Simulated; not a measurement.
**C₂H₈MoN₂O: a spread of methods and bases**

How do the results and run time of C₂H₈MoN₂O respond when the settings are drawn wide?

Method: the settings change from run to run; program: unnamed code, Gaussian basis.

## 1. The relaxed structure

The structure was relaxed beforehand with PBE0-D4 in a triple-zeta def2 set. Mo takes a core potential in def2 sets; no spin-orbit term is included.

14 atoms, charge 0, spin multiplicity 1.

Atoms are counted from 1 here; the program's logs count them from 0.

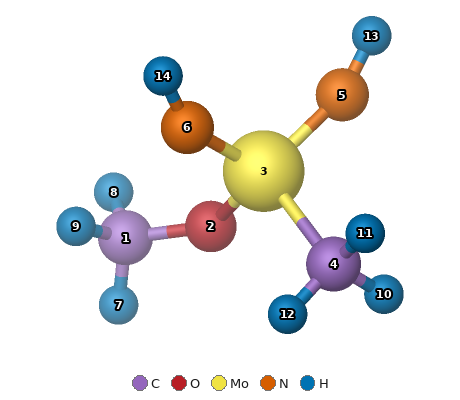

The geometry (carbon purple, oxygen red, molybdenum yellow, nitrogen orange, hydrogen blue); atoms are numbered from 1 in the order of the file.

Geometry (Å):

```mol
C2H8MoN2O
  3D, bonds by distance, orders not assigned

 14 13  0  0  0  0  0  0  0  0999 V2000
   -2.1655    1.2522   -0.3595 C   0  0
   -0.9942    0.6023   -0.7665 O   0  0
    0.6095    0.0582    0.0264 Mo  0  0
    0.8418   -2.0335   -0.1690 C   0  0
    2.0096    0.7109   -0.7448 N   0  0
    0.6277    0.3318    1.7344 N   0  0
   -3.0229    0.7716   -0.8400 H   0  0
   -2.1396    2.3018   -0.6696 H   0  0
   -2.2960    1.2049    0.7267 H   0  0
    0.8495   -2.2833   -1.2336 H   0  0
    1.7721   -2.3788    0.2830 H   0  0
    0.0004   -2.5280    0.3241 H   0  0
    2.8486    1.2582   -0.8691 H   0  0
    1.0590    0.7315    2.5574 H   0  0
  1  2  8  0
  2  3  8  0
  3  4  8  0
  3  5  8  0
  3  6  8  0
  1  7  8  0
  1  8  8  0
  1  9  8  0
  4 10  8  0
  4 11  8  0
  4 12  8  0
  5 13  8  0
  6 14  8  0
M  END
```

## 2. BHLYP/def2-SVP

Set apart from the defaults: charge -1, multiplicity 2, coordinates scaled by 1.12.

Input file in.yaml:

```yaml
crystal:
  periodic: [false, false, false]
  atoms:
    - {symbol: C, position_ang: [-2.425404, 1.402498, -0.402658]}
    - {symbol: O, position_ang: [-1.113477, 0.674559, -0.858523]}
    - {symbol: Mo, position_ang: [0.682639, 0.065234, 0.029560]}
    - {symbol: C, position_ang: [0.942842, -2.277472, -0.189286]}
    - {symbol: N, position_ang: [2.250704, 0.796231, -0.834123]}
    - {symbol: N, position_ang: [0.703003, 0.371655, 1.942515]}
    - {symbol: H, position_ang: [-3.385638, 0.864167, -0.940842]}
    - {symbol: H, position_ang: [-2.396323, 2.578067, -0.749904]}
    - {symbol: H, position_ang: [-2.571565, 1.349437, 0.813868]}
    - {symbol: H, position_ang: [0.951489, -2.557315, -1.381597]}
    - {symbol: H, position_ang: [1.984763, -2.664227, 0.316999]}
    - {symbol: H, position_ang: [0.000490, -2.831340, 0.363000]}
    - {symbol: H, position_ang: [3.190406, 1.409234, -0.973342]}
    - {symbol: H, position_ang: [1.186093, 0.819260, 2.864344]}
basis:
  gaussian: {orbitals: def2-SVP}
total_charge: -1
magnetization: {spin_polarized: true, initial_magnetization: 1}
hamiltonian: {xc: {name: BHLYP}}
```

The run is started by

```console
> dft run in.yaml --threads 4 --pin off --events-out ev --progress --plain --max-ram 11315MiB
```

Standard output:

```text
Functional definition: BHLYP
  name "BHLYP"
  cite "Becke, J. Chem. Phys. 98, 1372 (1993) doi:10.1063/1.464304"
  cite "Becke, Phys. Rev. A 38, 3098 (1988) doi:10.1103/PhysRevA.38.3098"
  cite "Lee, Yang & Parr, Phys. Rev. B 37, 785 (1988) doi:10.1103/PhysRevB.37.785"
  parameter a = 0.5
  exchange = (1 - a)*b88_x + a*exact_x
  correlation = lyp_c
1449 factors; integrals over basis functions are off by at most 1.3e-3 eV
mean field evaluation 1: about -9057.4933 eV, gradient 5.3e1 eV
mean field evaluation 2: about -8928.5437 eV, gradient 1.7e2 eV
mean field evaluation 4: about -9070.2314 eV, gradient 8.3e0 eV
mean field evaluation 8: about -9070.7132 eV, gradient 6.7e-1 eV
mean field evaluation 16: about -9070.7444 eV, gradient 1.8e-1 eV
mean field evaluation 32: about -9070.5931 eV, gradient 1.1e0 eV
mean field -9070.75791072 eV, -333.3442048384 hartree, gradient 2.4e-5 eV, S^2 0.945222; 6 other end points of the search recorded, 0 dependent functions left out
reference -9070.75815595 eV, -333.3442138505 hartree; 29, 28 occupied and 112, 113 virtual orbitals, 1449 factors
Total energy: -9070.75815595 eV, -333.3442138505 hartree
```

It took 13 s on 4 threads of Arm Neoverse V2, shared host.

⟨S²⟩ 0.945. The spin excess of 0.20 shows a contaminated determinant.

## 3. PBE-QIDH/def2-mTZVPP

Options: relativity set to scalar.

Input file in.yaml:

```yaml
crystal:
  periodic: [false, false, false]
  atoms:
    - {symbol: C, position_ang: [-2.165539, 1.252231, -0.359516]}
    - {symbol: O, position_ang: [-0.994175, 0.602285, -0.766539]}
    - {symbol: Mo, position_ang: [0.609499, 0.058245, 0.026393]}
    - {symbol: C, position_ang: [0.841823, -2.033457, -0.169005]}
    - {symbol: N, position_ang: [2.009557, 0.710921, -0.744753]}
    - {symbol: N, position_ang: [0.627681, 0.331835, 1.734388]}
    - {symbol: H, position_ang: [-3.022891, 0.771578, -0.840038]}
    - {symbol: H, position_ang: [-2.139574, 2.301845, -0.669557]}
    - {symbol: H, position_ang: [-2.296040, 1.204855, 0.726668]}
    - {symbol: H, position_ang: [0.849543, -2.283317, -1.233569]}
    - {symbol: H, position_ang: [1.772110, -2.378774, 0.283035]}
    - {symbol: H, position_ang: [0.000437, -2.527983, 0.324107]}
    - {symbol: H, position_ang: [2.848576, 1.258244, -0.869055]}
    - {symbol: H, position_ang: [1.059012, 0.731482, 2.557450]}
basis:
  gaussian: {orbitals: def2-mTZVPP}
hamiltonian: {xc: {name: PBE-QIDH}, pseudopotentials: {relativity: scalar}}
output: {forces: true}
```

Same command.

Standard output:

```text
Functional definition: PBE-QIDH
  name "PBE-QIDH"
  cite "Brémond, Sancho-García, Pérez-Jiménez & Adamo, J. Chem. Phys. 141, 031101 (2014) doi:10.1063/1.4890314"
  cite "Perdew, Burke & Ernzerhof, Phys. Rev. Lett. 77, 3865 (1996) doi:10.1103/PhysRevLett.77.3865"
  parameter a = 3^(-1/3)
  parameter c = 1/3
  exchange = (1 - a)*pbe_x + a*exact_x
  correlation = (1 - c)*pbe_c + c*(mp2_os + mp2_ss)
1764 factors; integrals over basis functions are off by at most 1.3e-3 eV
mean field evaluation 1: about -9055.0976 eV, gradient 7.8e1 eV
mean field evaluation 2: about -9055.1720 eV, gradient 7.8e1 eV
mean field evaluation 4: about -9064.9237 eV, gradient 2.4e1 eV
mean field evaluation 8: about -9066.1935 eV, gradient 3.8e-1 eV
mean field evaluation 16: about -9066.2028 eV, gradient 2.4e-3 eV
mean field -9066.20277031 eV, -333.1768065159 hartree, gradient 6.6e-6 eV, S^2 0.000000; 0 other end points of the search recorded, 0 dependent functions left out
5 core orbitals not correlated: weight in the atoms' cores, before any rotation towards them, 1.000 or more for the frozen orbitals, at most 0.000 for the correlated occupied ones
reference -9066.20279199 eV, -333.1768073125 hartree; 23, 23 occupied and 155, 155 virtual orbitals, 1764 factors
second order -41.81640873 eV of doubles, -0.00000000 eV of singles
the calculation of the forces begins
Total energy: -9080.14159490 eV, -333.6890488714 hartree
Relativity: scalar
Atom 0 at    -2.165539     1.252231    -0.359516 Å, force    -0.241604     0.116071     0.048044 eV/Å
Atom 1 at    -0.994175     0.602285    -0.766539 Å, force    -0.514532     0.244659    -0.269459 eV/Å
Atom 2 at     0.609499     0.058245     0.026393 Å, force    -0.650313    -0.663218    -0.435489 eV/Å
Atom 3 at     0.841823    -2.033457    -0.169005 Å, force     0.095832    -0.346476     0.001976 eV/Å
Atom 4 at     2.009557     0.710921    -0.744753 Å, force     1.086992     0.497994    -0.608294 eV/Å
Atom 5 at     0.627681     0.331835     1.734388 Å, force     0.065802     0.218026     1.304724 eV/Å
Atom 6 at    -3.022891     0.771578    -0.840038 Å, force     0.153170     0.063528     0.070995 eV/Å
Atom 7 at    -2.139574     2.301845    -0.669557 Å, force     0.017331    -0.176424     0.047031 eV/Å
Atom 8 at    -2.296040     1.204855     0.726668 Å, force     0.044917    -0.008197    -0.165603 eV/Å
Atom 9 at     0.849543    -2.283317    -1.233569 Å, force    -0.000365     0.030799     0.138493 eV/Å
Atom 10 at     1.772110    -2.378774     0.283035 Å, force    -0.115814     0.006707    -0.062437 eV/Å
Atom 11 at     0.000437    -2.527983     0.324107 Å, force     0.112452     0.059704    -0.063966 eV/Å
Atom 12 at     2.848576     1.258244    -0.869055 Å, force    -0.051649    -0.031663     0.070380 eV/Å
Atom 13 at     1.059012     0.731482     2.557450 Å, force    -0.002220    -0.011511    -0.076394 eV/Å
Dipole moment:    -0.024510     0.270899     0.206680 e Å
```

It took 16 s on 4 threads of Arm Neoverse V2, shared host; peak memory 0.68 GiB.

Largest force 1.341 eV/Å, dipole 1.64 D.

## 4. r2SCAN/def2-SVP

Options: atoms shaken by 0.15 Å, D3(BJ) dispersion, high accuracy.

Input file in.yaml:

```yaml
crystal:
  periodic: [false, false, false]
  atoms:
    - {symbol: C, position_ang: [-2.176542, 1.365157, -0.456667]}
    - {symbol: O, position_ang: [-0.952420, 0.299695, -0.869486]}
    - {symbol: Mo, position_ang: [0.710785, 0.208162, 0.320625]}
    - {symbol: C, position_ang: [0.606480, -1.670502, 0.106851]}
    - {symbol: N, position_ang: [1.992336, 0.667202, -0.650411]}
    - {symbol: N, position_ang: [0.578696, 0.155938, 1.605513]}
    - {symbol: H, position_ang: [-2.948564, 0.992671, -0.858506]}
    - {symbol: H, position_ang: [-2.291080, 2.583630, -0.901856]}
    - {symbol: H, position_ang: [-2.408874, 1.396602, 0.721130]}
    - {symbol: H, position_ang: [0.847109, -2.606091, -1.372543]}
    - {symbol: H, position_ang: [1.607688, -2.291246, 0.271160]}
    - {symbol: H, position_ang: [0.045001, -2.495840, 0.674895]}
    - {symbol: H, position_ang: [2.888014, 1.056523, -0.859068]}
    - {symbol: H, position_ang: [0.948019, 0.764717, 2.717708]}
basis:
  gaussian: {orbitals: def2-SVP}
hamiltonian: {xc: {name: r2SCAN}, dispersion: d3bj}
accuracy: high
```

The command is unchanged.

Standard output:

```text
Warning: the engine holds no damping parameters fitted to this dispersion correction and functional, so the run takes those fitted to r2scan beside the three-body term, which d3bj leaves out (hamiltonian.dispersion, under Limitations)
Functional definition: r2SCAN
  name "r2SCAN"
  cite "Furness, Kaplan, Ning, Perdew & Sun, J. Phys. Chem. Lett. 11, 8208 (2020) doi:10.1021/acs.jpclett.0c02405"
  cite "Furness, Kaplan, Ning, Perdew & Sun, J. Phys. Chem. Lett. 11, 9248 (2020) doi:10.1021/acs.jpclett.0c03077"
  parent r2scan
  parameter k0 = 0.174
  parameter k1 = 0.065
  parameter a1 = 4.9479
  exchange = r2scan_x(k0 = k0, k1 = k1, a1 = a1)
  correlation = r2scan_c
3437 factors; integrals over basis functions are off by at most 1.1e-8 eV
mean field evaluation 1: about -9035.9762 eV, gradient 1.0e2 eV
mean field evaluation 2: about -8914.8400 eV, gradient 2.2e2 eV
mean field evaluation 4: about -9060.0645 eV, gradient 2.3e1 eV
mean field evaluation 8: about -9061.4725 eV, gradient 1.6e0 eV
mean field evaluation 16: about -9061.4787 eV, gradient 4.8e-3 eV
mean field -9061.47865026 eV, -333.0031983061 hartree, gradient 4.2e-8 eV, S^2 0.000000; 0 other end points of the search recorded, 0 dependent functions left out
reference -9061.47865214 eV, -333.0031983752 hartree; 28, 28 occupied and 113, 113 virtual orbitals, 3437 factors
Total energy: -9061.58762724 eV, -333.0072031365 hartree
```

It took 14 s on 4 threads of Arm Neoverse V2, shared host; peak memory 0.69 GiB.

## 5. wB97X-V/ANO-RCC-VTZP

Set apart from the defaults: the search for lower states set to light.

Input file in.yaml:

```yaml
crystal:
  periodic: [false, false, false]
  atoms:
    - {symbol: C, position_ang: [-2.165539, 1.252231, -0.359516]}
    - {symbol: O, position_ang: [-0.994175, 0.602285, -0.766539]}
    - {symbol: Mo, position_ang: [0.609499, 0.058245, 0.026393]}
    - {symbol: C, position_ang: [0.841823, -2.033457, -0.169005]}
    - {symbol: N, position_ang: [2.009557, 0.710921, -0.744753]}
    - {symbol: N, position_ang: [0.627681, 0.331835, 1.734388]}
    - {symbol: H, position_ang: [-3.022891, 0.771578, -0.840038]}
    - {symbol: H, position_ang: [-2.139574, 2.301845, -0.669557]}
    - {symbol: H, position_ang: [-2.296040, 1.204855, 0.726668]}
    - {symbol: H, position_ang: [0.849543, -2.283317, -1.233569]}
    - {symbol: H, position_ang: [1.772110, -2.378774, 0.283035]}
    - {symbol: H, position_ang: [0.000437, -2.527983, 0.324107]}
    - {symbol: H, position_ang: [2.848576, 1.258244, -0.869055]}
    - {symbol: H, position_ang: [1.059012, 0.731482, 2.557450]}
basis:
  gaussian: {orbitals: ANO-RCC-VTZP}
hamiltonian: {xc: {name: wB97X-V}}
scf: {lower_state_search: light}
```

The command is unchanged.

Standard output:

```text
Functional definition: wB97X-V
  name "wB97X-V"
  cite "Mardirossian & Head-Gordon, Phys. Chem. Chem. Phys. 16, 9904 (2014) doi:10.1039/C3CP54374A"
  cite "Becke, J. Chem. Phys. 107, 8554 (1997) doi:10.1063/1.475007"
  cite "Vydrov & Van Voorhis, J. Chem. Phys. 133, 244103 (2010) doi:10.1063/1.3521275"
  parameter omega = 0.3/bohr
  parameter cx = 0.167
  parameter cx1 = 0.603
  parameter cx2 = 1.194
  parameter css0 = 0.556
  parameter css1 = -0.257
  parameter cos0 = 1.219
  parameter cos1 = -1.850
  parameter b = 6.0
  parameter c = 0.01
  exchange = spin_sum(e_x_unif_sr(omega)*poly(b97_u_x, 1 - cx, cx1, cx2)) + cx*exact_x_sr(omega) + exact_x_lr(omega)
  correlation = spin_sum(e_c_pw_same_spin*poly(b97_u_same, css0, css1))
      + integral(e_c_pw_opposite_spin*poly(b97_u_opposite, cos0, cos1)) + vv10(b, c)
2259 factors; their error is unknown
546 factors; integrals over basis functions are off by at most 8.0e-6 eV
mean field evaluation 1: about -117377.7405 eV, gradient 9.3e1 eV
mean field evaluation 2: about -117336.5772 eV, gradient 1.9e2 eV
mean field evaluation 4: about -117392.8072 eV, gradient 7.8e0 eV
mean field evaluation 8: about -117392.9185 eV, gradient 2.3e-1 eV
mean field evaluation 16: about -117393.0664 eV, gradient 1.2e-3 eV
mean field -117393.06638027 eV, -4314.1156175968 hartree, gradient 6.0e-5 eV, S^2 0.000000; 0 other end points of the search recorded, 0 dependent functions left out
reference -117393.06637628 eV, -4314.1156174501 hartree; 42, 42 occupied and 288, 288 virtual orbitals, 2259 factors
Total energy: -117393.06637628 eV, -4314.1156174501 hartree
Relativity: scalar
```

It took 40 s on 4 threads of Arm Neoverse V2, shared host; peak memory 1.7 GiB.

## 6. wPBEh/def2-mTZVP

This run has charge +1, multiplicity 2, restricted open-shell orbitals.

Edit in.yaml of step 5 so:

```diff
@@ -18,4 +18,5 @@
 basis:
-  gaussian: {orbitals: ANO-RCC-VTZP}
-hamiltonian: {xc: {name: wB97X-V}}
-scf: {lower_state_search: light}
+  gaussian: {orbitals: def2-mTZVP}
+total_charge: 1
+magnetization: {spin_polarized: false, initial_magnetization: 1}
+hamiltonian: {xc: {name: wPBEh}}
```

The command is unchanged.

Standard output:

```text
Functional definition: wPBEh
  name "wPBEh"
  cite "Heyd, Scuseria & Ernzerhof, J. Chem. Phys. 118, 8207 (2003) doi:10.1063/1.1564060"
  cite "Krukau, Vydrov, Izmaylov & Scuseria, J. Chem. Phys. 125, 224106 (2006) doi:10.1063/1.2404663"
  cite "Heyd & Scuseria, J. Chem. Phys. 120, 7274 (2004) doi:10.1063/1.1668634"
  cite "Ernzerhof & Perdew, J. Chem. Phys. 109, 3313 (1998) doi:10.1063/1.476928"
  cite "Perdew, Burke & Ernzerhof, Phys. Rev. Lett. 77, 3865 (1996) doi:10.1103/PhysRevLett.77.3865"
  parent pbe
  parameter a = 0.25
  parameter omega = 0.11/bohr
  exchange = wpbe_x - a*pbe_x_sr(omega) + a*exact_x_sr(omega)
  correlation = pbe_c
1526 factors; their error is unknown
165 factors; integrals over basis functions are off by at most 3.9e-7 eV
mean field evaluation 1: about -9047.6556 eV, gradient 1.2e2 eV
mean field evaluation 2: about -8909.1561 eV, gradient 2.8e2 eV
mean field evaluation 4: about -9068.2508 eV, gradient 4.7e1 eV
mean field evaluation 8: about -9072.7375 eV, gradient 1.6e1 eV
mean field evaluation 16: about -9073.4664 eV, gradient 1.1e0 eV
mean field evaluation 32: about -9073.5004 eV, gradient 1.4e-3 eV
mean field evaluation 64: about -9073.3910 eV, gradient 1.8e0 eV
mean field -9073.50036081 eV, -333.4449880202 hartree, gradient 8.6e-6 eV, S^2 0.750000; 5 other end points of the search recorded, 0 dependent functions left out
reference -9073.50041915 eV, -333.4449901644 hartree; 28, 27 occupied and 129, 130 virtual orbitals, 1526 factors
Total energy: -9073.50041915 eV, -333.4449901644 hartree
```

It took 18 s on 4 threads of Arm Neoverse V2, shared host; peak memory 0.68 GiB.

(Continued in part 2 of 2.)
